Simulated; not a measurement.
# Ta16Al: geometry relaxation (part 1 of 4)

- system: Ta16Al (slab, 17 atoms in the cell)
- method: DFT PBEsol, scalar-relativistic, plane waves, PAW, spin-polarised

The structure derives from an entry of the Crystallography Open Database. The input holds or restrains some coordinates. Forces given for the steps count only the free coordinates. It belongs to a series of runs on one base structure; here: Al at a hollow Ta-Ta-Ta site, atoms relaxed. Figures and captions count atoms from 1; the log counts them from 0 in places.

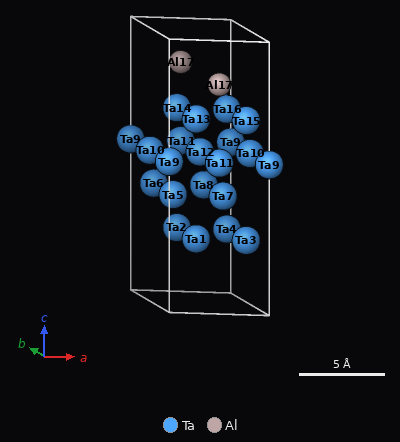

Fig. 1: The structure as given in the input (spheres-only view of the cell of the calculation, with the vacuum cut short, seen slightly off an axis; atoms are numbered from 1 in the order of the input). An atom can appear more than once, as a periodic image.

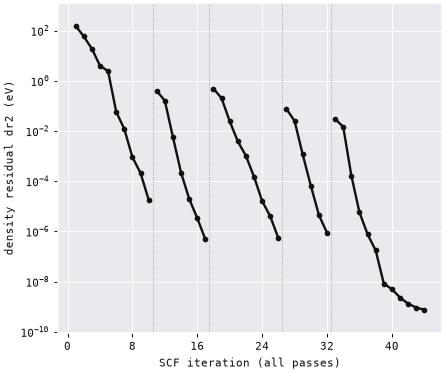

Fig. 2: Convergence of the self-consistent field: density residual dr2 against the SCF iteration. The dotted lines part the SCF passes of the relaxation: geometry steps, rejected trials and re-solves on a re-selected basis. The 5 passes take 6 to 12 iterations each, 44 in all.

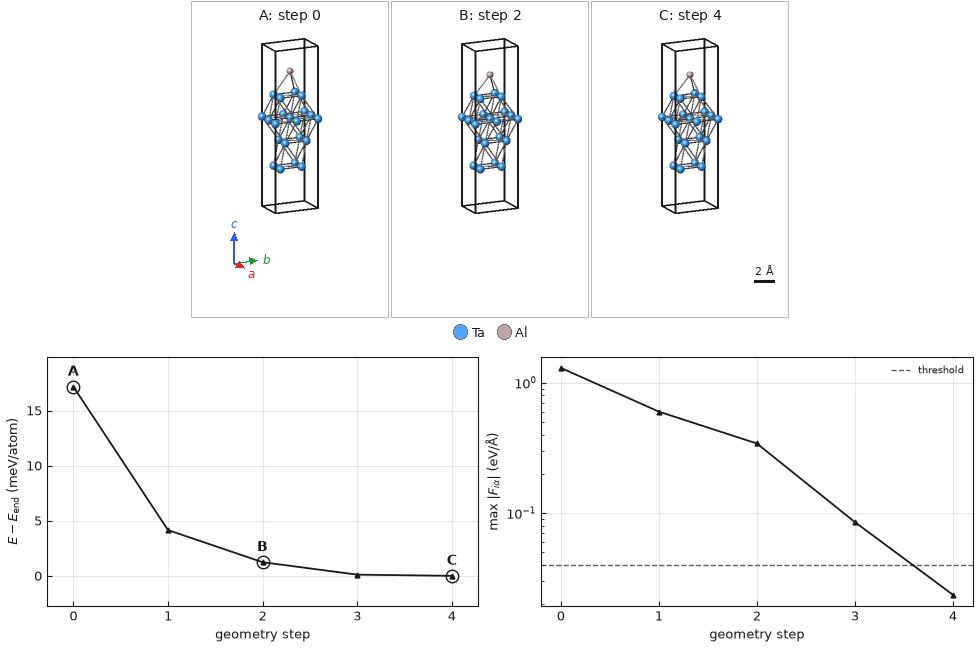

Fig. 3: Frames of the restrained relaxation (ball-and-stick view of the cell of the calculation, with the vacuum cut short (origin shifted), seen slightly off an axis) above the curves, on which the letters mark them (the first geometry is step 0 here and step 1 in the log).

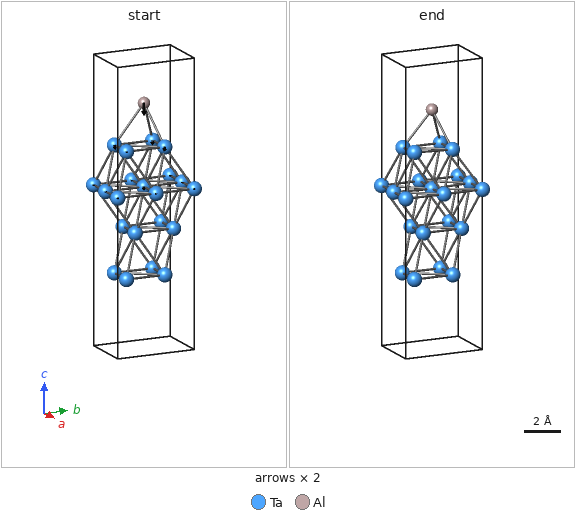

Fig. 4: Before (left) and after (right) the restrained relaxation, at one scale (ball-and-stick view of the cell of the calculation, with the vacuum cut short (origin shifted), seen slightly off an axis). The black arrows give the displacements, magnified 2 times. The energy falls by 17.2 meV per atom in 4 geometry steps. Largest force component: 1.3 eV/Å at the start, 0.024 eV/Å at the end. Al17 moves most: 0.38 Å. Largest moves by element: Al 0.38 Å, Ta 0.15 Å. The cell stays as it was. Among the contacts that change: Ta13–Al17 2.922 → 2.711 Å, Ta6–Ta11 2.984 → 2.888 Å, Ta10–Ta14 2.984 → 2.916 Å, Ta13–Ta14 2.984 → 2.930 Å. Among the angles that change: Ta13–Al17–Ta14 61.4° → 65.4°. (Atoms are counted from 1 in the order of the input.)

These pictures come from the run below.

**The input**
```yaml
crystal:
  lattice:
    - [5.96798124, 0.0, 0.0]
    - [-2.98399062, 5.16842336, 0.0]
    - [0.0, 0.0, 26.6692544623]
  atoms:
    - { symbol: Ta, position: [0.333333335, 0.166666665, 0.3187190708] }
    - { symbol: Ta, position: [0.333333335, 0.666666665, 0.3187190708] }
    - { symbol: Ta, position: [0.833333335, 0.166666665, 0.3187190708] }
    - { symbol: Ta, position: [0.833333335, 0.666666665, 0.3187190708] }
    - { symbol: Ta, position: [0.166666665, 0.333333335, 0.4100758861] }
    - { symbol: Ta, position: [0.166666665, 0.833333335, 0.4100758861] }
    - { symbol: Ta, position: [0.666666665, 0.333333335, 0.4100758861] }
    - { symbol: Ta, position: [0.666666665, 0.833333335, 0.4100758861] }
    - { symbol: Ta, position: [0.0, 0.0, 0.5014327014] }
    - { symbol: Ta, position: [0.0, 0.5, 0.5014327014] }
    - { symbol: Ta, position: [0.5, 0.0, 0.5014327014] }
    - { symbol: Ta, position: [0.5, 0.5, 0.5014327014] }
    - { symbol: Ta, position: [0.333333335, 0.166666665, 0.5927895167] }
    - { symbol: Ta, position: [0.333333335, 0.666666665, 0.5927895167] }
    - { symbol: Ta, position: [0.833333335, 0.166666665, 0.5927895167] }
    - { symbol: Ta, position: [0.833333335, 0.666666665, 0.5927895167] }
    - { symbol: Al, position: [0.5000000017, 0.9999999983, 0.6812809292], spin: 1.0 }
basis:
  ecutwfc: 420.0
  fft_grid_basis: typed
kpoints:
  mp_grid: { grid: [6, 6, 1] }
hamiltonian:
  xc: pbesol
  pseudopotentials: { kind: paw }
scf:
  occupations: { method: gaussian, width: 0.1 }
output:
  forces: true
  eigenvalues: true
  populations: true
efield:
  axis: 3
  dipole_correction: true
  ramp_width: 0.04
magnetization:
  spin_polarized: true
relax:
  adjacent_minimum: "off"
  f_tol: 0.04
  max_steps: 40
  constraints: [{ sites: [0, 1, 2, 3, 4, 5, 6, 7] }]
```

Launched with:
```bash
dft run input.yaml --threads 4 --pin off --max-ram 8847MiB --backend cpu --events-out ev --progress --plain --runs-dir out
```

**What the program printed**
```
Engine: dft, x86_64-unknown-linux-gnu
Pseudopotentials: kind: paw
Pseudopotential: Ta, paw, valence charge 13, recommended cutoff 420 eV (normal), Ta.paw
Pseudopotential: Al, paw, valence charge 3, recommended cutoff 420 eV (normal), Al.paw
Functional definition: PBEsol
  exchange = pbesol_x
  correlation = pbesol_c
Crystal: 17 atoms, lattice volume = 822.615 Å³
Basis set: ecut = 420 eV, 16037 PW (Γ), exchange–correlation on 80×80×360 points (8 copies of the dense FFT grid, shifted against one another)
Bands: 128, of which v1, the nominal top of the filled ones, is band 106 counted from 1 (105 counted from 0)
Symmetry: 6 space group operations
k-points: 7 of 36 (time reversal used)
Non-local potential: Ta, projectors of the file, l = 0: 3, l = 1: 2, l = 2: 2, l = 3: 1
Non-local potential: Al, projectors of the file, l = 0: 2, l = 1: 2, l = 2: 1
PAW form: soft (Blöchl's): semilocal exchange-correlation on the pseudo side does not see the compensation charge
PAW frozen core: Ta, regenerated for the run's functional, and the local potential with it (the file was generated under x = pbe(κ = 0.804, μ = 0.2195149727645171), c = pbe(β = 0.06672455060314922))
PAW frozen core: Al, regenerated for the run's functional, and the local potential with it (the file was generated under x = pbe(κ = 0.804, μ = 0.2195149727645171), c = pbe(β = 0.06672455060314922))
PAW one-centre angular grid: Ta, 590 points (default); XC on 64 Gauss nodes
PAW one-centre angular grid: Al, 110 points (default); XC on 64 Gauss nodes
Initial density: superposition of atomic densities (neutral atoms: chi_scale 0, normalization atom)
Starting moments: Σ|m| = 1 μB on 1 of 17 sites
Initial wavefunctions: pseudopotential atomic-orbital guess
Functional: x = pbesol(κ = 0.804, μ = 0.12345679012345678), c = pbesol(β = 0.046)
SCF iter   1: F=—  HF=-157423.145630 eV  |F-HF|=—  |Δ(HF+E_count)|=         —  Δρ=1.88e-2 (↑1.88e-2 ↓1.81e-2)  dr2=1.58e2  dr2_m=2.33e-2  M=0.378 μB ∫|m|=0.413 μB  β_m=0.48  ethr=3.10e-3  p=0.000 e·Å  D=1.98e-8 V/Å  ΔV_dip=-0.00 eV  dr2_dipole=4.29e-2  V_vac-E_F(+/−)=7.22/7.22 eV  ⟨swp⟩=9.7  Hψ=8871  notcnv=0
Mixer restart at iter 1: flushing history
efield: sawtooth ramp at fractional position 0.9800 (placed from the atoms, in the widest stretch of the axis that holds none; the zero of the levels goes with the place), width 0.0400; the density the first Hamiltonian is built on has a dipole p = 0.000 e·Å; the dipole correction subtracts the counter field D = 1.98e-8 V/Å, which shifts the + side's vacuum level by -0.00 eV against the − side's; the planar-averaged density in the ramp window peaks in size at 4.1e-6 e/Å³
preconditioner: auto → LDOS  [metal: Δε(μ)=0.004 eV  Ē_g=3.714 eV  σ=0.100 eV  W_gap=0.02  n_scr=138 (ndim 8)  ℏωp=11.8 eV  f_vac=0.524  D(μ)=21.05/eV (n_scr^D=126)]
spin=Collinear: LDOS preconditioning applied to the charge; magnetization (m = ρ↑ − ρ↓) channel mixes plain (no charge-response kernel on spin).
SCF iter   2: F=—  HF=-157417.090839 eV  |F-HF|=—  |Δ(HF+E_count)|=    6.05e0  Δρ=1.23e-2 (↑1.23e-2 ↓1.19e-2)  dr2=5.93e1  dr2_m=6.77e-3  M=0.415 μB ∫|m|=0.460 μB  β_m=0.52  ethr=3.10e-3  p=-0.075 e·Å  D=-1.65e-2 V/Å  ΔV_dip=0.44 eV  dr2_dipole=3.59e0  V_vac-E_F(+/−)=6.27/5.83 eV  ⟨swp⟩=3.0  Hψ=2801  notcnv=0  defer=150
density mixer auto → msr1: a metal under ldos (density of states about μ 2.46 of a free-electron gas's, 138 screened modes)
SCF iter   3: F=—  HF=-157414.047170 eV  |F-HF|=—  |Δ(HF+E_count)|=    3.04e0  Δρ=5.28e-3 (↑5.28e-3 ↓5.09e-3)  dr2=1.92e1  dr2_m=1.31e-3  M=0.221 μB ∫|m|=0.253 μB  β_m=0.74  ethr=3.10e-3  p=-0.069 e·Å  D=-1.51e-2 V/Å  ΔV_dip=0.40 eV  dr2_dipole=1.18e1  V_vac-E_F(+/−)=4.67/4.26 eV  ⟨swp⟩=3.9  Hψ=2732  notcnv=0  defer=150
SCF iter   4: F=—  HF=-157414.035148 eV  |F-HF|=—  |Δ(HF+E_count)|=   1.20e-2  Δρ=3.73e-3 (↑3.70e-3 ↓3.73e-3)  dr2=4.03e0  dr2_m=3.25e-4  M=0.030 μB ∫|m|=0.061 μB  β_m=0.61  ethr=3.10e-3  p=0.107 e·Å  D=2.36e-2 V/Å  ΔV_dip=-0.63 eV  dr2_dipole=7.29e-2  V_vac-E_F(+/−)=4.81/5.44 eV  ⟨swp⟩=3.4  Hψ=2262  notcnv=0  defer=139
SCF iter   5: F=—  HF=-157413.908146 eV  |F-HF|=—  |Δ(HF+E_count)|=   1.27e-1  Δρ=2.11e-3 (↑2.06e-3 ↓2.11e-3)  dr2=2.45e0  dr2_m=2.87e-4  M=0.012 μB ∫|m|=0.063 μB  β_m=0.81  ethr=1.91e-3  p=0.134 e·Å  D=2.95e-2 V/Å  ΔV_dip=-0.79 eV  dr2_dipole=3.64e-1  V_vac-E_F(+/−)=4.53/5.32 eV  ⟨swp⟩=1.4  Hψ=1800  notcnv=0  defer=140
SCF iter   6: F=—  HF=-157413.823738 eV  |F-HF|=—  |Δ(HF+E_count)|=   8.44e-2  Δρ=4.93e-4 (↑4.71e-4 ↓4.93e-4)  dr2=5.95e-2  dr2_m=1.15e-5  M=0.025 μB ∫|m|=0.036 μB  β_m=0.83  ethr=1.16e-3  p=0.095 e·Å  D=2.08e-2 V/Å  ΔV_dip=-0.56 eV  dr2_dipole=2.03e-2  V_vac-E_F(+/−)=4.23/4.78 eV  ⟨swp⟩=2.6  Hψ=1950  notcnv=0  defer=140
SCF iter   7: F=—  HF=-157413.830903 eV  |F-HF|=—  |Δ(HF+E_count)|=         —  Δρ=2.36e-4 (↑2.25e-4 ↓2.36e-4)  dr2=1.21e-2  dr2_m=4.70e-6  M=0.020 μB ∫|m|=0.027 μB  β_m=0.83  ethr=2.82e-5  p=0.087 e·Å  D=1.91e-2 V/Å  ΔV_dip=-0.51 eV  dr2_dipole=1.67e-3  V_vac-E_F(+/−)=4.24/4.75 eV  ⟨swp⟩=2.6  Hψ=2247  notcnv=0  defer=140
SCF iter   8: F=—  HF=-157413.831062 eV  |F-HF|=—  |Δ(HF+E_count)|=   1.59e-4  Δρ=1.09e-4 (↑1.08e-4 ↓1.09e-4)  dr2=9.17e-4  dr2_m=1.62e-6  M=0.019 μB ∫|m|=0.024 μB  β_m=0.92  ethr=5.71e-6  p=0.081 e·Å  D=1.77e-2 V/Å  ΔV_dip=-0.47 eV  dr2_dipole=3.63e-5  V_vac-E_F(+/−)=4.28/4.75 eV  ⟨swp⟩=1.9  Hψ=2190  notcnv=0  defer=140
SCF iter   9: F=—  HF=-157413.831138 eV  |F-HF|=—  |Δ(HF+E_count)|=   7.61e-5  Δρ=5.43e-5 (↑5.43e-5 ↓5.40e-5)  dr2=2.14e-4  dr2_m=1.62e-7  M=0.019 μB ∫|m|=0.020 μB  β_m=0.82  ethr=4.35e-7  p=0.076 e·Å  D=1.67e-2 V/Å  ΔV_dip=-0.45 eV  dr2_dipole=3.43e-6  V_vac-E_F(+/−)=4.28/4.73 eV  ⟨swp⟩=2.4  Hψ=2443  notcnv=0  defer=140
SCF iter  10: F=-157413.831139 eV  HF=-157413.831142 eV  |F-HF|=2.94e-6  |Δ(HF+E_count)|=   4.03e-6  Δρ=2.31e-5 (↑2.31e-5 ↓2.30e-5)  dr2=1.85e-5  dr2_m=8.06e-8  M=0.018 μB ∫|m|=0.019 μB  ethr=1.90e-8  p=0.075 e·Å  D=1.65e-2 V/Å  ΔV_dip=-0.44 eV  dr2_dipole=1.09e-6  V_vac-E_F(+/−)=4.28/4.72 eV  ⟨swp⟩=22.2  Hψ=10580  notcnv=0
WARN: the starting moments were not kept: the SCF closed with an absolute magnetisation of 1.8e-2 μB, where they sum to 1 μB in size (1 site). That is at most 0.1 of that sum. Measured as dr2_m measures the in/out step, that magnetisation stands 8.8e-6 eV from none, at or under the dr2_threshold of 4.0e-5 eV: it is no larger than a step whose dr2_m would equal this threshold. The system may hold no moment; this SCF shows only that its start led to no more than that. To try another start: raise the starting moments (crystal.atoms[].spin, magnetization.per_species, magnetization.initial_magnetization, or on a non-collinear deck that types none of these the spinor_matrix: blocks that start its atoms; where the total moment is fixed, keep their sum and leave initial_magnetization as it is; typed ones take the place of any that the run laid by itself, positive ones on a crystal's lanthanoids without a Hubbard term where scf.initial_density.shell_occupations: [] is typed) or, if the notice of its spin-set hold's release reads "site moments contracting" or "site moments show no strong build", lengthen the hold (scf.mixing.spin_hold: { on: { confirm: 4 } }). Each may lead to a state that holds a moment. A second SCF, from the converged charge density, with the starting moments and any scf.initial_density.shell_occupations laid on it anew, would have followed, and was not run: the deck does not ask for one (magnetization.retry_lost_moments is false, the default). To let it run, set magnetization.retry_lost_moments: true and run the deck again, where that key's refused combinations let it; where memory then withholds it, that run's warning says so.
SCF 1 converged in 10 iterations: F = -157413.831139 eV  dr2 = 1.85e-5
  greatest PAW one-centre occupation: 1.000 electrons in one spin orbital (limit 2), on the Ta atom at site 13 (counted from 0), in its partial waves of l = 0
relax step   1: F+E_penalty+E_count = -157413.83113919 eV  Δ(F+E_penalty+E_count) = +0.000e0 eV  max|allowed force component| = 1.298e0 eV/Å  Δτ_max = 0.0000 Å  (10 SCF iters, dr2 threshold 4.00e-5 eV, accepted)
Initial density: handed on by an earlier stage of this run
Starting moments: Σ|m| = 1 μB on 1 of 17 sites; this step starts from the density that it was given
Initial wavefunctions: those handed on with the density
iter 1 solved again at ethr=1.64e-4 eV; its pass at ethr=3.10e-3 eV (dr2=3.46e-1 eV) is discarded
```

The PBEsol relaxation behind this (17 atoms in its input) took 4.8 min of wall time on 4 threads of Intel Xeon Platinum 8259CL (Skylake/Cascade Lake), with a peak memory of 2.8 GiB. The host was shared, so the time is rough. The program was a development build.
